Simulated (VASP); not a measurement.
# SnO (Romarchite) with LDA: from relaxation to properties, part 2 of 3

Aim: relax SnO (Romarchite), then compute properties on the relaxed cell. The start is a cell from a database of measured crystal structures.

VASP 6.6.1; LDA; plane waves and PAW (Sn_d, O).

So far. Step 2 (Full relaxation (LDA)): It ends with a largest force of 0.002 eV/Å and a pressure of 0.02 GPa. The volume lies -5.2 % from that of the database's start, which holds the thermal and zero-point expansion of its experiment. LDA is known to overbind. The relaxed cell has a = 3.772, c = 4.652 Å (conventional setting).

### 3. Second relaxation

A relaxation keeps the plane waves of the cell it began with, so it is repeated from the new cell, on a basis made for it.

File INCAR:

```
SYSTEM = SnO
PREC = Accurate
ENCUT = 520
EDIFF = 1E-06
NELM = 100
ISMEAR = 0
SIGMA = 0.05
LREAL = .FALSE.
ALGO = Normal
GGA = CA
NBANDS = 26
LORBIT = 11
LWAVE = .FALSE.
LCHARG = .FALSE.
KPAR = 4
IBRION = 2
NSW = 60
ISIF = 3
EDIFFG = -0.01
```

File POSCAR:

```
SnO
1.0
    3.7724746816      0.0000000000      0.0000000000
    0.0000000000      3.7724746816      0.0000000000
    0.0000000000      0.0000000000      4.6524693012
Sn O
2 2
Direct
    0.5000000000      0.0000000000      0.2465354124
    0.0000000000      0.5000000000      0.7534645876
    0.0000000000      0.0000000000      0.0000000000
    0.5000000000      0.5000000000      0.0000000000
```

File KPOINTS:

```
Automatic mesh
0
Gamma
5 5 4
0 0 0
```

PAW data sets: Sn_d and O (LDA family, release 64).

On the command line:

```bash
$ mpirun -np 4 vasp_std
```

The program printed:

```text
[... set-up lines as in an earlier step ...]
 entering main loop
       N       E                     dE             d eps       ncg     rms          rms(c)
DAV:   1     0.400649977174E+03    0.40065E+03   -0.20253E+04   960   0.241E+03
DAV:   2     0.302376973654E+02   -0.37041E+03   -0.35890E+03   992   0.541E+02
DAV:   3    -0.265415741230E+02   -0.56779E+02   -0.55747E+02  1084   0.189E+02
DAV:   4    -0.292090160270E+02   -0.26674E+01   -0.26551E+01  1100   0.422E+01
DAV:   5    -0.292689877421E+02   -0.59972E-01   -0.59904E-01  1126   0.696E+00    0.114E+01
DAV:   6    -0.258187420732E+02    0.34502E+01   -0.17426E+01  1548   0.484E+01    0.496E+00
DAV:   7    -0.257793707676E+02    0.39371E-01   -0.20278E+00  1108   0.914E+00    0.246E+00
DAV:   8    -0.257427500646E+02    0.36621E-01   -0.38130E-01  1358   0.435E+00    0.826E-01
DAV:   9    -0.257263241941E+02    0.16426E-01   -0.69821E-02  1460   0.285E+00    0.214E-01
DAV:  10    -0.257271213946E+02   -0.79720E-03   -0.85526E-03  1396   0.850E-01    0.136E-01
DAV:  11    -0.257267462265E+02    0.37517E-03   -0.17243E-03  1424   0.428E-01    0.219E-02
DAV:  12    -0.257267712040E+02   -0.24978E-04   -0.27135E-04   984   0.956E-02    0.253E-02
DAV:  13    -0.257267677616E+02    0.34424E-05   -0.18793E-05  1408   0.453E-02    0.316E-03
DAV:  14    -0.257267679075E+02   -0.14587E-06   -0.12156E-06   680   0.900E-03
   1 F= -.25726768E+02 E0= -.25726766E+02  d E =-.257268E+02
 curvature:   0.00 expect dE= 0.000E+00 dE for cont linesearch  0.000E+00
 trial: gam= 0.00000 g(F)=  0.312E-06 g(S)=  0.295E-05 ort = 0.000E+00 (trialstep = 0.100E+01)
 search vector abs. value=  0.327E-05
 reached required accuracy - stopping structural energy minimisation
```

Run time: 9.6 s. Hardware: 4 MPI ranks of AMD EPYC 7R43, shared host; peak memory 0.52 GiB; 36 s of CPU time.

OUTCAR, selected parts (step 3):

```text
  LATTYP: Found a simple tetragonal cell.
 ALAT       =     3.7724746816
 C/A-ratio  =     1.2332672036

 Found     18 irreducible k-points:

   ENCUT  =  520.0 eV  38.22 Ry    6.18 a.u.   7.01  7.01  8.65*2*pi/ulx,y,z

   NELECT =      40.0000    total number of electrons

 E-fermi :   7.6744

 k-point     1 :       0.0000    0.0000    0.0000
  band No.  band energies     occupation
    ...
     16       1.0135      2.00000
     17       3.9498      2.00000
     18       4.2625      2.00000
     19       4.2625      2.00000
     20       7.5594      1.99886
     21       9.8464      0.00000
     22      12.0620      0.00000
     23      12.0620      0.00000
     24      12.2362      0.00000
     25      13.4250      0.00000
    ...

 k-point     2 :       0.2000    0.0000    0.0000
  band No.  band energies     occupation
    ...
     16       1.2851      2.00000
     17       3.4180      2.00000
     18       3.8997      2.00000
     19       3.9470      2.00000
     20       7.3704      2.00000
     21      10.3950      0.00000
     22      10.8454      0.00000
     23      12.3219      0.00000
     24      12.7431      0.00000
     25      12.9101      0.00000
    ...

  Total        0.0108617      0.0108617      0.0030091      0.0000000     -0.0000000      0.0000000
  in kB        0.2628285      0.2628285      0.0728124      0.0000000     -0.0000000      0.0000000
  external PRESSURE =       0.1994898 kB  Pullay stress =       0.0000000 kB

  energy-cutoff  :      520.00
  volume of cell :       66.21
      direct lattice vectors                 reciprocal lattice vectors
     3.772474682  0.000000000  0.000000000     0.265077988  0.000000000  0.000000000
     0.000000000  3.772474682  0.000000000     0.000000000  0.265077988  0.000000000
     0.000000000  0.000000000  4.652469301     0.000000000  0.000000000  0.214939624

 POSITION                                       TOTAL-FORCE (eV/Angst)
 -----------------------------------------------------------------------------------
      1.88624      0.00000      1.14700         0.000000     -0.000000     -0.001799
      0.00000      1.88624      3.50547         0.000000      0.000000      0.001799
      0.00000      0.00000      0.00000         0.000000     -0.000000      0.000000
      1.88624      1.88624      0.00000         0.000000      0.000000      0.000000
 -----------------------------------------------------------------------------------
    total drift:                                0.000000      0.000000     -0.000000

  FREE ENERGIE OF THE ION-ELECTRON SYSTEM (eV)
  ---------------------------------------------------
  free  energy   TOTEN  =       -25.7267679075 eV

  energy  without entropy=      -25.7267649283  energy(sigma->0) =      -25.72676642

 total charge
# of ion       s       p       d       tot
------------------------------------------
    1        1.257   0.838  10.090  12.186
    2        1.257   0.838  10.090  12.186
    3        1.566   3.430   0.000   4.996
    4        1.566   3.430   0.000   4.996
--------------------------------------------------
tot          5.646   8.537  20.181  34.364

[... 6 parts as in an earlier step ...]

[... 6 further parts left out ...]
```

CONTCAR:

```
SnO
   1.00000000000000
     3.7724746815999999    0.0000000000000000    0.0000000000000000
     0.0000000000000000    3.7724746815999999    0.0000000000000000
     0.0000000000000000    0.0000000000000000    4.6524693012000000
  Sn              O
     2     2
Direct
     0.5000000000000000    0.0000000000000000    0.2465354124000001
     0.0000000000000000    0.5000000000000000    0.7534645875999999
     0.0000000000000000    0.0000000000000000    0.0000000000000000
     0.5000000000000000    0.5000000000000000    0.0000000000000000
```

Little changed from the start: no atom moved by 0.005 Å and no cell edge by 0.1 %.

Numbers from this step:

```yaml
pressure: 0.01995 GPa
scf_cycles_over_all_ionic_steps: 14
```

It ends with a largest force of 0.002 eV/Å and a pressure of 0.02 GPa. The volume moved by under 0.01 %: the run met its threshold at the first step.

### 4. Density, ELF and potential (LDA)

A single point on the relaxed cell gives a clean self-consistent state, with density, ELF and potential written out.

Edit INCAR of step 3 so:

```diff
@@ -13,7 +13,5 @@
 LWAVE = .FALSE.
-LCHARG = .FALSE.
-KPAR = 4
-IBRION = 2
-NSW = 60
-ISIF = 3
-EDIFFG = -0.01
+LCHARG = .TRUE.
+ISIF = 2
+LELF = .TRUE.
+LVHAR = .TRUE.
```

POSCAR is that of step 3.

KPOINTS is that of step 3.

On the command line:

```bash
$ mpirun -np 4 vasp_std
```

The program printed:

```text
[banner, memory and clock lines left out]
running    4 mpi-ranks, on    1 nodes
 distrk:  each k-point on    4 cores,    1 groups
 distr:  one band on    1 cores,    4 groups

 POSCAR found type information on POSCAR SnO
 POSCAR found :  2 types and       4 ions
 LDA part: xc-table for (Slater(with rela. corr.)+CA(PZ))
 , standard interpolation
|                                                                             |
|           W    W    AA    RRRRR   N    N  II  N    N   GGGG   !!!           |
|           W    W   A  A   R    R  NN   N  II  NN   N  G    G  !!!           |
|           W    W  A    A  R    R  N N  N  II  N N  N  G       !!!           |
|           W WW W  AAAAAA  RRRRR   N  N N  II  N  N N  G  GGG   !            |
|           WW  WW  A    A  R   R   N   NN  II  N   NN  G    G                |
|           W    W  A    A  R    R  N    N  II  N    N   GGGG   !!!           |
|                                                                             |
|     The number of bands has been changed from the values supplied in        |
|     The orbitals not found in the WAVECAR file will be initialized with     |
|     random numbers, which is usually adequate. For correlated               |
|     calculations, however, you should redo the groundstate calculation.     |
|     I found NBANDS = 26. Now, NBANDS = 28.                                  |
|                                                                             |

 POSCAR, INCAR and KPOINTS ok, starting setup
 FFT: planning ... GRIDC
 FFT: planning ... GRID_SOFT
 FFT: planning ... GRID
 WAVECAR not read
 entering main loop
       N       E                     dE             d eps       ncg     rms          rms(c)
DAV:   1     0.412118885280E+03    0.41212E+03   -0.19860E+04  1044   0.224E+03
DAV:   2     0.320174227425E+02   -0.38010E+03   -0.36308E+03  1044   0.534E+02
DAV:   3    -0.264805179722E+02   -0.58498E+02   -0.56982E+02  1160   0.179E+02
DAV:   4    -0.292038032920E+02   -0.27233E+01   -0.27106E+01  1152   0.412E+01
DAV:   5    -0.292684532948E+02   -0.64650E-01   -0.64644E-01  1140   0.689E+00    0.114E+01
DAV:   6    -0.258277058144E+02    0.34407E+01   -0.15500E+01  1628   0.450E+01    0.502E+00
DAV:   7    -0.257801210771E+02    0.47585E-01   -0.19227E+00  1192   0.853E+00    0.242E+00
DAV:   8    -0.257397170545E+02    0.40404E-01   -0.30846E-01  1324   0.368E+00    0.767E-01
DAV:   9    -0.257264140864E+02    0.13303E-01   -0.43444E-02  1616   0.225E+00    0.205E-01
DAV:  10    -0.257270227371E+02   -0.60865E-03   -0.56888E-03  1432   0.676E-01    0.116E-01
DAV:  11    -0.257267538793E+02    0.26886E-03   -0.11219E-03  1548   0.329E-01    0.168E-02
DAV:  12    -0.257267703868E+02   -0.16507E-04   -0.18369E-04  1052   0.754E-02    0.198E-02
DAV:  13    -0.257267679526E+02    0.24341E-05   -0.99001E-06  1352   0.261E-02    0.424E-03
DAV:  14    -0.257267678905E+02    0.62148E-07   -0.71642E-07   524   0.582E-03
   1 F= -.25726768E+02 E0= -.25726766E+02  d E =-.297324E-05
```

Run time: 9.6 s. Hardware: 4 MPI ranks; peak memory 0.35 GiB.

From OUTCAR (step 4):

```text
 Found     18 irreducible k-points:

   k-points           NKPTS =     18   k-points in BZ     NKDIM =     18   number of bands    NBANDS=     28

   NELECT =      40.0000    total number of electrons

 E-fermi :   7.6744

 k-point     1 :       0.0000    0.0000    0.0000
  band No.  band energies     occupation
    ...
     16       1.0134      2.00000
     17       3.9498      2.00000
     18       4.2625      2.00000
     19       4.2625      2.00000
     20       7.5594      1.99886
     21       9.8464      0.00000
     22      12.0620      0.00000
     23      12.0620      0.00000
     24      12.2362      0.00000
     25      13.4250      0.00000
    ...

 k-point     2 :       0.2000    0.0000    0.0000
  band No.  band energies     occupation
    ...
     16       1.2850      2.00000
     17       3.4180      2.00000
     18       3.8997      2.00000
     19       3.9470      2.00000
     20       7.3704      2.00000
     21      10.3950      0.00000
     22      10.8454      0.00000
     23      12.3219      0.00000
     24      12.7430      0.00000
     25      12.9101      0.00000
    ...

  Total        0.0080554      0.0080554      0.0005922      0.0000000      0.0000000      0.0000000
  in kB        0.1949231      0.1949231      0.0143293      0.0000000      0.0000000      0.0000000
  external PRESSURE =       0.1347252 kB  Pullay stress =       0.0000000 kB

 POSITION                                       TOTAL-FORCE (eV/Angst)
 -----------------------------------------------------------------------------------
      1.88624      0.00000      1.14700        -0.000000      0.000000     -0.001536
      0.00000      1.88624      3.50547         0.000000      0.000000      0.001536
      0.00000      0.00000      0.00000         0.000000     -0.000000      0.000000
      1.88624      1.88624      0.00000         0.000000      0.000000      0.000000
 -----------------------------------------------------------------------------------
    total drift:                                0.000000      0.000000     -0.000000

  FREE ENERGIE OF THE ION-ELECTRON SYSTEM (eV)
  ---------------------------------------------------
  free  energy   TOTEN  =       -25.7267678905 eV

  energy  without entropy=      -25.7267649172  energy(sigma->0) =      -25.72676640

[... 9 parts as in an earlier step ...]

[... 5 further parts left out ...]
```

This step gave:

* SCF cycles: 14
* bands: 28
* pressure: 0.01347 GPa

Valence electrons inside each PAW sphere by angular momentum. Sphere charges, by row:

```
atom  s (e)  p (e)  d (e)  tot (e)
 Sn1  1.257  0.838  10.09    12.19
 Sn2  1.257  0.838  10.09    12.19
  O3  1.566   3.43      0    4.996
  O4  1.566   3.43      0    4.996
```

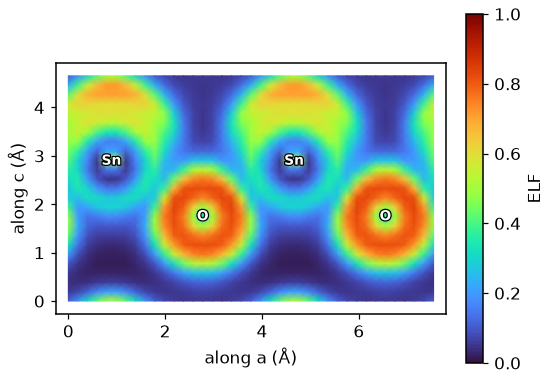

ELF in the ac plane at fractional y = 0.000, with atoms of Sn and O within 0.2 Å of it. It is the smooth field of the valence electrons, not physical close to the nuclei. The map starts off the cell's origin, so that atoms lie inside it.

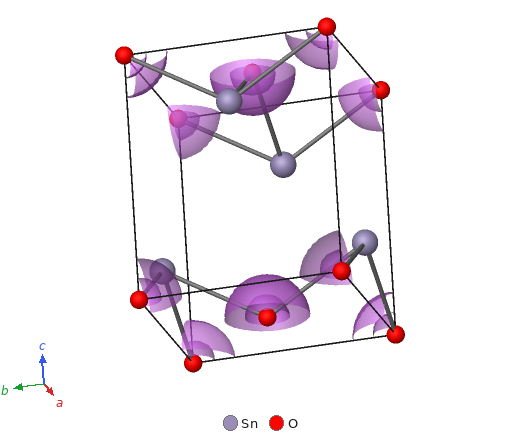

Surface of ELF = 0.76.

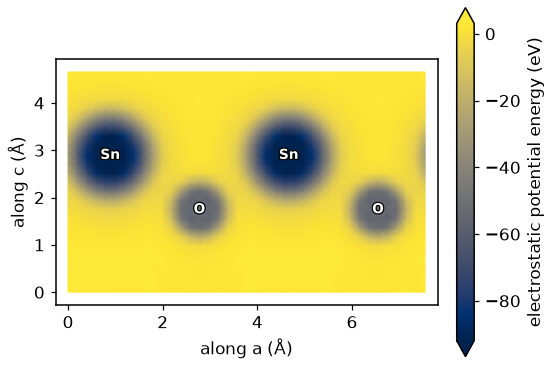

Electrostatic potential energy in the ac plane at fractional y = 0.000, with atoms of Sn and O within 0.2 Å of it. With pseudopotentials it is smooth inside the atoms' cores, unlike the true potential. The map starts off the cell's origin, so that atoms lie inside it.

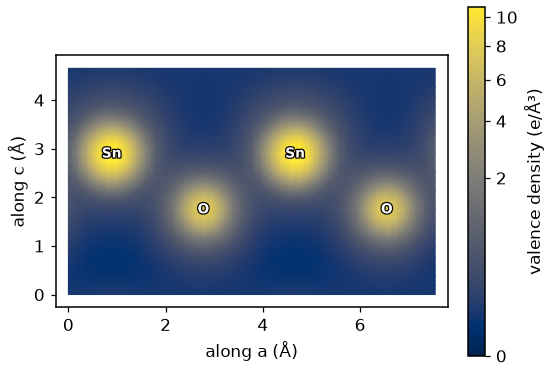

Valence density in the ac plane at fractional y = 0.000, with atoms of Sn and O within 0.2 Å of it. It is the smooth field of the valence electrons, not physical close to the nuclei. The map starts off the cell's origin, so that atoms lie inside it. The colour scale is stretched toward low values.

In this run the pressure is 0.01 GPa, small enough to go on.

### 5. Band structure (LDA)

Levels along the symmetry lines show where the bands peak and cross; KPOINTS_OPT computes them in the converged potential.

File INCAR:

```
SYSTEM = SnO
PREC = Accurate
ENCUT = 520
EDIFF = 1E-06
NELM = 100
ISMEAR = 0
SIGMA = 0.05
LREAL = .FALSE.
ALGO = Normal
GGA = CA
NBANDS = 34
LORBIT = 11
LWAVE = .FALSE.
LCHARG = .FALSE.
KPAR = 4
```

POSCAR is that of step 4.

KPOINTS is that of step 4.

File KPOINTS_OPT:

```
Line mode
16
Line-mode
Reciprocal
  0.00000000   0.00000000   0.00000000 GAMMA
  0.00000000   0.50000000   0.00000000 X

  0.00000000   0.50000000   0.00000000 X
  0.50000000   0.50000000   0.00000000 M

  0.50000000   0.50000000   0.00000000 M
  0.00000000   0.00000000   0.00000000 GAMMA

  0.00000000   0.00000000   0.00000000 GAMMA
  0.00000000   0.00000000   0.50000000 Z

  0.00000000   0.00000000   0.50000000 Z
  0.00000000   0.50000000   0.50000000 R

  0.00000000   0.50000000   0.50000000 R
  0.50000000   0.50000000   0.50000000 A

  0.50000000   0.50000000   0.50000000 A
  0.00000000   0.00000000   0.50000000 Z

  0.00000000   0.50000000   0.00000000 X
  0.00000000   0.50000000   0.50000000 R

  0.50000000   0.50000000   0.00000000 M
  0.50000000   0.50000000   0.50000000 A
```

On the command line:

```bash
$ mpirun -np 4 vasp_std
```

The program printed:

```text
[... set-up lines as in an earlier step ...]
 entering main loop
       N       E                     dE             d eps       ncg     rms          rms(c)
DAV:   1     0.397617487076E+03    0.39762E+03   -0.18540E+04  1370   0.183E+03
DAV:   2     0.322745671962E+02   -0.36534E+03   -0.34208E+03  1248   0.488E+02
DAV:   3    -0.268609390597E+02   -0.59136E+02   -0.58069E+02  1408   0.154E+02
DAV:   4    -0.292126611560E+02   -0.23517E+01   -0.23475E+01  1416   0.333E+01
DAV:   5    -0.292691655522E+02   -0.56504E-01   -0.56495E-01  1640   0.548E+00    0.114E+01
DAV:   6    -0.258395517630E+02    0.34296E+01   -0.12369E+01  1944   0.371E+01    0.499E+00
DAV:   7    -0.257803548863E+02    0.59197E-01   -0.17866E+00  1498   0.714E+00    0.241E+00
DAV:   8    -0.257367244928E+02    0.43630E-01   -0.25826E-01  1374   0.280E+00    0.716E-01
DAV:   9    -0.257264686169E+02    0.10256E-01   -0.25734E-02  2052   0.158E+00    0.207E-01
DAV:  10    -0.257269551386E+02   -0.48652E-03   -0.38304E-03  1794   0.505E-01    0.975E-02
DAV:  11    -0.257267582518E+02    0.19689E-03   -0.72440E-04  1940   0.240E-01    0.125E-02
DAV:  12    -0.257267682640E+02   -0.10012E-04   -0.10794E-04  1356   0.509E-02    0.125E-02
DAV:  13    -0.257267678726E+02    0.39139E-06   -0.35364E-06  1456   0.131E-02
   1 F= -.25726768E+02 E0= -.25726766E+02  d E =-.297020E-05
 Start KPOINTS_OPT (optional k-point list driver)
k-point batch [1-18\144]
       N       E                     dE             ncg
DAV:   1     0.246791183848E+04   -0.81122E+04     1424
DAV:   2    -0.399274949740E+04   -0.64607E+04     1232
DAV:   3    -0.504467525465E+04   -0.10519E+04     1354
DAV:   4    -0.508858698698E+04   -0.43912E+02     1522
DAV:   5    -0.508962176796E+04   -0.10348E+01     1554
DAV:   6    -0.508966139176E+04   -0.39624E-01     1554
DAV:   7    -0.508966400505E+04   -0.26133E-02     1856
DAV:   8    -0.508966401508E+04   -0.10032E-04     1404
DAV:   9    -0.508966401523E+04   -0.15102E-06     1048
[...]
k-point batch [127-144\144]
       N       E                     dE             ncg
DAV:   1     0.260023827681E+04   -0.23964E+05     1356
DAV:   2    -0.392224447481E+04   -0.65225E+04     1248
DAV:   3    -0.502573719957E+04   -0.11035E+04     1444
DAV:   4    -0.507268331537E+04   -0.46946E+02     1440
DAV:   5    -0.507381909635E+04   -0.11358E+01     1614
DAV:   6    -0.507385981280E+04   -0.40716E-01     1554
DAV:   7    -0.507386236187E+04   -0.25491E-02     1800
DAV:   8    -0.507386237347E+04   -0.11600E-04     1340
DAV:   9    -0.507386237367E+04   -0.20015E-06      984
```

It took 55 s on 4 MPI ranks; peak memory 0.62 GiB; 3.6 min of CPU time.

OUTCAR, selected parts (step 5):

```text
   k-points           NKPTS =     18   k-points in BZ     NKDIM =     18   number of bands    NBANDS=     34

   NELECT =      40.0000    total number of electrons

 E-fermi :   7.6744

 k-point     1 :       0.0000    0.0000    0.0000
  band No.  band energies     occupation
    ...
     16       1.0133      2.00000
     17       3.9497      2.00000
     18       4.2624      2.00000
     19       4.2624      2.00000
     20       7.5593      1.99886
     21       9.8463      0.00000
     22      12.0619      0.00000
     23      12.0619      0.00000
     24      12.2361      0.00000
     25      13.4249      0.00000
    ...

  Total        0.0179689      0.0179689      0.0110806      0.0000000      0.0000000      0.0000000
  in kB        0.4348062      0.4348062      0.2681261      0.0000000      0.0000000      0.0000000
  external PRESSURE =       0.3792461 kB  Pullay stress =       0.0000000 kB

 POSITION                                       TOTAL-FORCE (eV/Angst)
 -----------------------------------------------------------------------------------
      1.88624      0.00000      1.14700         0.000000     -0.000000     -0.001134
      0.00000      1.88624      3.50547         0.000000     -0.000000      0.001134
      0.00000      0.00000      0.00000         0.000000      0.000000      0.000000
      1.88624      1.88624      0.00000         0.000000     -0.000000      0.000000
 -----------------------------------------------------------------------------------
    total drift:                                0.000000      0.000000     -0.000000

  FREE ENERGIE OF THE ION-ELECTRON SYSTEM (eV)
  ---------------------------------------------------
  free  energy   TOTEN  =       -25.7267678726 eV

  energy  without entropy=      -25.7267649024  energy(sigma->0) =      -25.72676639

[... 9 parts as in an earlier step ...]

[... 7 further parts left out ...]
```

The k-mesh is coarse for a metal. Spin-orbit coupling is off here; with elements this heavy it splits and shifts levels by tenths of an eV or more.

This step gave:

```yaml
scf_cycles: 13
bands: 34
pressure: 0.03792 GPa
metallic: yes
```

The electronic bands at the labelled points (eV, zero at the Fermi level; # counts the bands kept):

```
    point     #5     #6     #7     #8     #9    #10   #11   #12
        Γ  -3.72  -3.41  -3.41  -0.12   2.17   4.39  4.39  4.56
        X  -5.17  -5.17  -3.01  -3.01   3.26   3.26  5.73  5.73
        M  -2.72  -2.72  -2.05  -2.05  -0.32  -0.32  4.33  4.33
        Γ  -3.72  -3.41  -3.41  -0.12   2.17   4.39  4.39  4.56
        Z  -3.43  -3.43  -2.89  -2.38   1.43   2.52  2.52  3.44
        R  -5.11  -5.11  -1.90  -1.90   2.66   2.66  5.13  5.13
        A  -3.04  -3.04  -2.73  -2.73   2.14   2.14  4.24  4.24
        Z  -3.43  -3.43  -2.89  -2.38   1.43   2.52  2.52  3.44
jump to X  -5.17  -5.17  -3.01  -3.01   3.26   3.26  5.73  5.73
        R  -5.11  -5.11  -1.90  -1.90   2.66   2.66  5.13  5.13
jump to M  -2.72  -2.72  -2.05  -2.05  -0.32  -0.32  4.33  4.33
        A  -3.04  -3.04  -2.73  -2.73   2.14   2.14  4.24  4.24
```

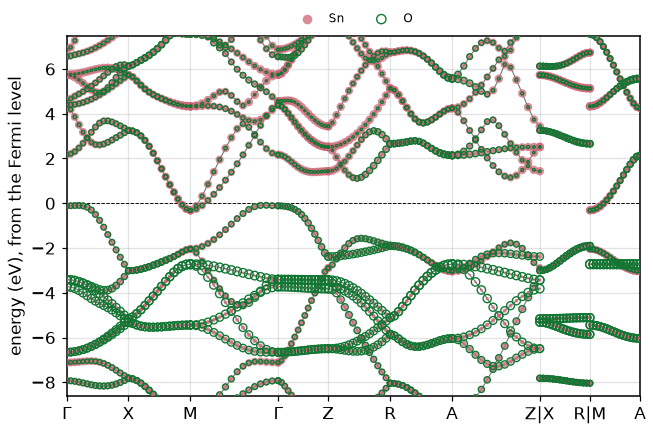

Electronic bands along the path; dots are coloured as in the legend, and their area grows with the weight.

There is no gap at this level.

(Continued in part 3 of 3.)

[Lines on the potential files, build, host, timing and source positions are cut from VASP's logs without a mark.]

[Logs are printed without paths, hosts, clocks, repeated set-up lines and the standing remarks that a program may print on its own settings, such as how far it seeks lower states.]

[Hosts, paths, dates, database ids (printed as entryN), source tags and the programs' standing remarks are cut or masked in the printed files.]

[A measured line is paired with the nearest computed mode of its activity, which favours agreement.]

[In band tables of VASP the shares of atoms and orbitals are scaled to a sum of 1 inside the atoms' spheres.]
